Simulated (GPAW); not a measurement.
## BaO: what the settings do to the optical spectrum

Settings are changed, step by step, from a base run on BaO. The cell comes from an older database entry, whose edges can differ from later determinations, mostly by under a per cent.

Calculated with GPAW 26.7.0; DFT, PBE, plane-wave PAW (GPAW data sets), scalar-relativistic, RPA, optical limit.

The database entry behind the starting cell differs from later determinations by our own check (about 0.7 % short), so it need not match the best structure at ambient conditions.

## Step 1: The starting structure

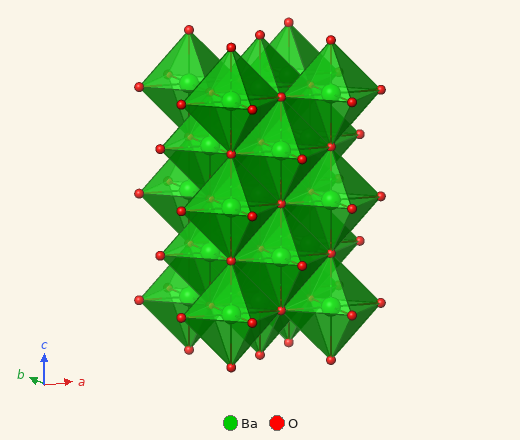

Start, viewed slightly off an axis; barium green, oxygen red. 1×1×2 cells are drawn. This picture shows the conventional cell, with its axes. Some periodic images of atoms are drawn too.

## Step 2: Ground state

The self-consistent density comes first; it also tells whether there is a gap, which decides the occupations and the need for a Drude term.

This step: DFT, PBE, plane-wave PAW (GPAW data sets), scalar-relativistic, ground state (GPAW 26.7.0).

gs.py reads:

```python
from ase import Atoms
from ase.dft.bandgap import bandgap
from gpaw import GPAW, PW, FermiDirac

atoms = Atoms(['Ba', 'O'],
              cell=[[0.000000000000, 2.750000000000, 2.750000000000],
                    [2.750000000000, 0.000000000000, 2.750000000000],
                    [2.750000000000, 2.750000000000, 0.000000000000]],
              scaled_positions=[[0.000000000000, 0.000000000000, 0.000000000000],
                                [0.500000000000, 0.500000000000, 0.500000000000]],
              pbc=[True, True, True])
atoms.calc = GPAW(mode=PW(500), xc='PBE', kpts={'size': (7, 7, 7), 'gamma': True},
                  occupations=FermiDirac(0.05), maxiter=150, txt='gs.txt')
print('energy (eV)', atoms.get_potential_energy())
print('Fermi level (eV)', atoms.calc.get_fermi_level())
print('valence electrons', atoms.calc.get_number_of_electrons())
print('gap (eV)', bandgap(atoms.calc, output=None)[0])
print('direct gap (eV)', bandgap(atoms.calc, direct=True, output=None)[0])
atoms.calc.write('gs.gpw')
```

Launch:

```sh
OMP_NUM_THREADS=1 python gs.py
```

Numbers of over 12 decimals in the logs are rounded to 6 here.

Output:

```text
__  _  _
 | _ |_)|_||  |
 |__||  | ||/\| - 26.7.0

Versions:
  Python: 3.12.14
  ASE:    3.29.0
  Numpy:  2.5.5
  Scipy:  1.18.1
  Libxc:  7.0.0

Input parameters:
  mode=PW(ecut=500.0),
  kpts=MonkhorstPack(size=(7, 7, 7), gamma=True),
  maxiter=150,
  occupations=Occupations(name='fermi-dirac', width=0.05, fixmagmom=False),
  xc=XC(name='PBE')

Diagonalizing LCAO Hamiltonian
Converting LCAO to pw mode

[...]
|          7 |         6.959 |     2.000 |
|          8 |        11.036 |     0.000 |

Gap: 2.067 eV
Transition (v -> c):
  (s=0, k=15, n=7, [0.43, 0.43, -0.14]) -> (s=0, k=16, n=8, [0.43, 0.43, 0.00])
Direct/indirect transitions are different
Direct gap: 2.231 eV
Transition at: (s=0, k=16, n=7, [0.43, 0.43, 0.00])

--- standard output ---
energy (eV) -11.571045
Fermi level (eV) 8.429434
valence electrons 16.0
gap (eV) 2.067200
direct gap (eV) 2.231310
[key lines of the parts left out:]
Converged in 10 steps
Free energy:     -11.571045
dipole moment: (-33.283636, -33.283636, -33.283636)  # |e|*Ang
```

Run time: 5.2 s. Hardware: 1 thread of Arm Neoverse V2, shared host; peak memory 0.13 GiB.

Read-outs, printed or worked out from the files:

* energy: -11.57 eV
* Fermi energy: 8.429 eV
* gap on the k-mesh: 2.067 eV
* direct gap on the mesh: 2.231 eV
* electrons: 16

There is a gap, 2.07 eV on this mesh (points off the mesh can give less), so no carriers' term is needed.

## Step 3: Bands for the response

At the fixed density, many empty bands are solved on the mesh of the response, since the spectrum sums over them.

This step: DFT, PBE, plane-wave PAW (GPAW data sets), scalar-relativistic, bands at fixed density (GPAW 26.7.0).

nscf.py reads:

```python
from ase.dft.bandgap import bandgap
from gpaw import GPAW, FermiDirac

calc = GPAW('gs.gpw').fixed_density(kpts={'size': (11, 11, 11), 'gamma': True}, nbands=36, convergence={'bands': 30},
                                    occupations=FermiDirac(0.001), txt='nscf.txt')
print('gap (eV)', bandgap(calc, output=None)[0])
print('direct gap (eV)', bandgap(calc, direct=True, output=None)[0])
print('top band over the Fermi level (eV)', min(calc.get_eigenvalues(kpt=k)[29] for k in range(len(calc.get_ibz_k_points()))) - calc.get_fermi_level())
calc.write('full.gpw', mode='all')
```

Launch:

```sh
OMP_NUM_THREADS=1 python nscf.py
```

Output:

```text
Diagonalizing LCAO Hamiltonian
Converting LCAO to pw mode
convergence criteria:
- Maximum integral of absolute [eigenst]ate change: 4e-08 eV^2 / valence electron
maximum number of iterations: 150

SCF iterations
|iter     |      energy | eigst |  dens |
|iter:   1||             | +3.43 |       |
|iter:   2||             | +1.94 |       |
|iter:   3||             | +0.21 |       |
[...]
|iter:   9||             | -6.54 |       |
|iter:  10||             | -7.22 |       |
|iter:  11||             | -7.73c|       |
SCF steps: 11
  __  _  _
 | _ |_)|_||  |
 |__||  | ||/\| - 26.7.0

Versions:
  Python: 3.12.14
  ASE:    3.29.0
  Numpy:  2.5.5
  Scipy:  1.18.1
  Libxc:  7.0.0

Input parameters:
  mode=PW(ecut=500.0),
  convergence={'bands': 30},
  gpts=array([21, 21, 21]),
  kpts=MonkhorstPack(size=(11, 11, 11), gamma=True),
  maxiter=150,
  nbands=36,
  occupations=Occupations(name='fermi-dirac', width=0.001, fixmagmom=False),
  parallel={},
  xc=XC(name='PBE')

--- standard output ---
gap (eV) 1.979294
direct gap (eV) 2.067425
top band over the Fermi level (eV) 27.114595
```

Elapsed: 40 s, on 1 thread; peak memory 0.19 GiB.

This step gave:

- gap on the k-mesh: 1.979 eV
- direct gap on the mesh: 2.067 eV

## Step 4: Dielectric function, RPA

Local fields let the induced charge screen the field inside the cell, which as a rule lowers ε, most along directions where the density is uneven.

This step: DFT, PBE, plane-wave PAW (GPAW data sets), scalar-relativistic, RPA, optical limit (GPAW 26.7.0).

df.py reads:

```python
from gpaw.response.df import DielectricFunction

df = DielectricFunction('full.gpw', frequencies={'type': 'nonlinear', 'domega0': 0.03, 'omega2': 8},
                        ecut=60,
                        eta=0.1,
                        nbands=30,
                        txt='df.txt')
for direction in ['x']:
    df.get_dielectric_function(xc='RPA', direction=direction, filename=f'df_{direction}.csv')
```

Launch:

```sh
OMP_NUM_THREADS=1 python df.py
```

Output:

```text
Using integrator: PointIntegrator
NonLinearFrequencyDescriptor(from 0.000 to 59.487 eV, 487 points)
Nonperiodic BCs:  [False False False]
Using integrator: PointIntegrator
NonLinearFrequencyDescriptor(from 0.000 to 59.487 eV, 487 points)
Nonperiodic BCs:  [False False False]

Calculating chi0 body with:
    Ground state adapter containing:
    Number of spins: 1
    Number of kpoints: 1331
    Number of irreducible kpoints: 56
    Number of completely occupied states: 8
    Number of partially occupied states: 8

    Linear response parametrization:
    q_c: [0.0, 0.0, 0.0]
[...]
Calculating chi0 optical extensions with:
    Ground state adapter containing:
    Number of spins: 1
    Number of kpoints: 1331
    Number of irreducible kpoints: 56
    Number of completely occupied states: 8
    Number of partially occupied states: 8

    Linear response parametrization:
    Number of frequency points: 487
    Planewave cutoff: 60.0
    Number of bands: 30
    Number of planewaves: 59
    Broadening (eta): 0.1
Integrating chi0 head and wings.

Symmetries of q_c:
    Direct symmetries (Uq -> q): 48
    Indirect symmetries (TUq -> q): 0
In total 48 allowed symmetries.

56 groups of equivalent kpoints. 95.792637% reduction.

Integral kind: spectral function wings
```

Wall time 7.2 s (1 thread); peak memory 0.29 GiB.

Numbers from this step:

| Quantity | Value |
| --- | --- |
| electronic dielectric constant ε∞, mean over x, y and z (by symmetry where fewer were run) | 4.067 |
| main peak of Im epsilon, first axis | 7.597 eV |
| centre of weight of the strongest loss peak in the window | 10.96 eV |

The Im ε, E ∥ x has structure finer than the step of the table below, so its rows give means over 1 eV, whole bins alone (the curve runs from 0 to 21.9 eV). Peaks (eV: height): 6.7: 5.14, 7.6: 6.20, 8.5: 4.75, 21.8: 3.58.

Values under the direct gap are tails of Lorentzian lines. The Im ε, E ∥ x by photon energy; means over each step:

| photon energy (eV) | Im ε, E ∥ x |
| --- | --- |
| 1 | 0.0214 |
| 2 | 0.246 |
| 3 | 0.858 |
| 4 | 1.04 |
| 5 | 1.88 |
| 6 | 3.18 |
| 7 | 4.49 |
| 8 | 5.17 |
| 9 | 3.63 |
| 10 | 2.12 |
| 11 | 0.914 |
| 12 | 1.00 |
| 13 | 1.21 |
| 14 | 1.15 |
| 15 | 1.40 |
| 16 | 1.38 |
| 17 | 1.48 |
| 18 | 1.24 |
| 19 | 1.45 |
| 20 | 1.41 |
| 21 | 1.57 |

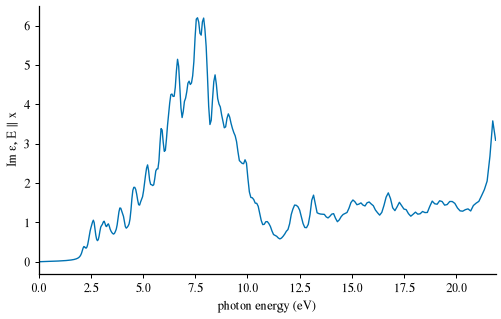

Im ε, E ∥ x against photon energy.

## Step 5: ALDA kernel

The adiabatic LDA kernel adds short-range exchange and correlation to the response; in crystals it binds no excitons.

This step: DFT, PBE, plane-wave PAW (GPAW data sets), scalar-relativistic, linear-response TDDFT with the ALDA kernel, optical limit (GPAW 26.7.0).

Changes to df.py since step 4:

```diff
@@ -8,2 +8,2 @@
 for direction in ['x']:
-    df.get_dielectric_function(xc='RPA', direction=direction, filename=f'df_{direction}.csv')
+    df.get_dielectric_function(xc='ALDA', direction=direction, filename=f'df_{direction}.csv')
```

Launch:

```sh
OMP_NUM_THREADS=1 python df.py
```

Output:

```text
Using integrator: PointIntegrator
NonLinearFrequencyDescriptor(from 0.000 to 59.487 eV, 487 points)
Nonperiodic BCs:  [False False False]
Using integrator: PointIntegrator
NonLinearFrequencyDescriptor(from 0.000 to 59.487 eV, 487 points)
Nonperiodic BCs:  [False False False]

Calculating chi0 body with:
    Ground state adapter containing:
    Number of spins: 1
    Number of kpoints: 1331
    Number of irreducible kpoints: 56
    Number of completely occupied states: 8
    Number of partially occupied states: 8

    Linear response parametrization:
    q_c: [0.0, 0.0, 0.0]
[...]
Calculating chi0 optical extensions with:
    Ground state adapter containing:
    Number of spins: 1
    Number of kpoints: 1331
    Number of irreducible kpoints: 56
    Number of completely occupied states: 8
    Number of partially occupied states: 8

    Linear response parametrization:
    Number of frequency points: 487
    Planewave cutoff: 60.0
    Number of bands: 30
    Number of planewaves: 59
    Broadening (eta): 0.1
Integrating chi0 head and wings.

Symmetries of q_c:
    Direct symmetries (Uq -> q): 48
    Indirect symmetries (TUq -> q): 0
In total 48 allowed symmetries.

56 groups of equivalent kpoints. 95.792637% reduction.

Integral kind: spectral function wings
```

Wall time 8.3 s (1 thread); peak memory 0.64 GiB.

This step gave:

```
electronic dielectric constant ε∞, mean over x, y and z (by symmetry where fewer were run) : 4.215
main peak of Im epsilon, first axis                                                        : 7.573 eV
centre of weight of the strongest loss peak in the window                                  : 10.85 eV
```

The Im ε has structure finer than the step of the table below, so its rows give means over 1 eV, whole bins alone (the curve runs from 0 to 21.9 eV). Peaks (eV: height): base run 6.7: 5.14, 7.6: 6.20, 8.5: 4.75, 21.8: 3.58; ALDA kernel 6.7: 5.47, 7.6: 6.13, 8.5: 4.53, 16.6: 2.01, 21.8: 3.83.

The runs together. The Im ε by photon energy; means over each step:

| photon energy (eV) | base run | ALDA kernel |
| --- | --- | --- |
| 1 | 0.0214 | 0.0232 |
| 2 | 0.246 | 0.268 |
| 3 | 0.858 | 0.943 |
| 4 | 1.04 | 1.17 |
| 5 | 1.88 | 2.11 |
| 6 | 3.18 | 3.56 |
| 7 | 4.49 | 4.68 |
| 8 | 5.17 | 4.97 |
| 9 | 3.63 | 3.51 |
| 10 | 2.12 | 2.04 |
| 11 | 0.914 | 0.874 |
| 12 | 1.00 | 1.03 |
| 13 | 1.21 | 1.29 |
| 14 | 1.15 | 1.37 |
| 15 | 1.40 | 1.75 |
| 16 | 1.38 | 1.62 |
| 17 | 1.48 | 1.65 |
| 18 | 1.24 | 1.30 |
| 19 | 1.45 | 1.61 |
| 20 | 1.41 | 1.51 |
| 21 | 1.57 | 1.90 |

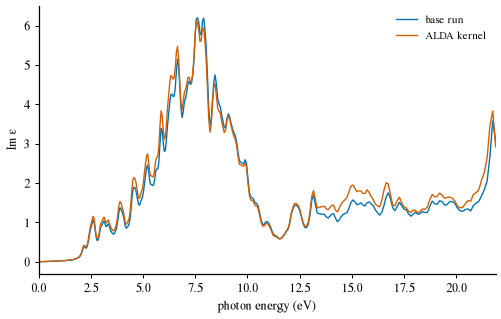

Im ε, plotted against photon energy.

ε∞ goes from 4.07 to 4.22, the main peak goes from 7.60 to 7.57 eV and the centre of weight of the strongest loss peak goes from 11.0 to 10.8 eV, at about the same cost with the bands' step included (this step alone took 8.3 s, against 7.2 s).

## Step 6: Outcome

```
electronic dielectric constant ε∞, mean over x, y and z (by symmetry where fewer were run) (RPA) : 4.07
main peak of Im epsilon, first axis                                                              : 7.60 eV
centre of weight of the strongest loss peak in the window, first axis                            : 11.0 eV
```

In words: ε∞ moves in “ALDA kernel” (+4 %). On the mesh the gap is 1.98 eV and the least direct gap 2.07 eV, so on this mesh the band edges lie at different points. In the base spectrum excitons and phonon-assisted transitions are missing; PBE gaps are as a rule too small, which pulls the onset down and ε∞ up. Spin-orbit coupling is left out although heavy atoms are present. The sum runs over mesh points, so small or evenly spaced maxima can still be ripples of the mesh. In this version of GPAW the matrix elements of the optical limit are incomplete, which can lower ε − 1 by up to a tenth where first-row anions or d states rule, and shift it by more in d metals.

[Machine, clock and banner lines and Python warnings are left out of the logs.]

[Logs are printed without paths, hosts, clocks, repeated set-up lines and the standing remarks that a program may print on its own settings, such as how far it seeks lower states.]

[Hosts, paths, dates, database ids (printed as entryN), source tags and the programs' standing remarks are cut or masked in the printed files.]
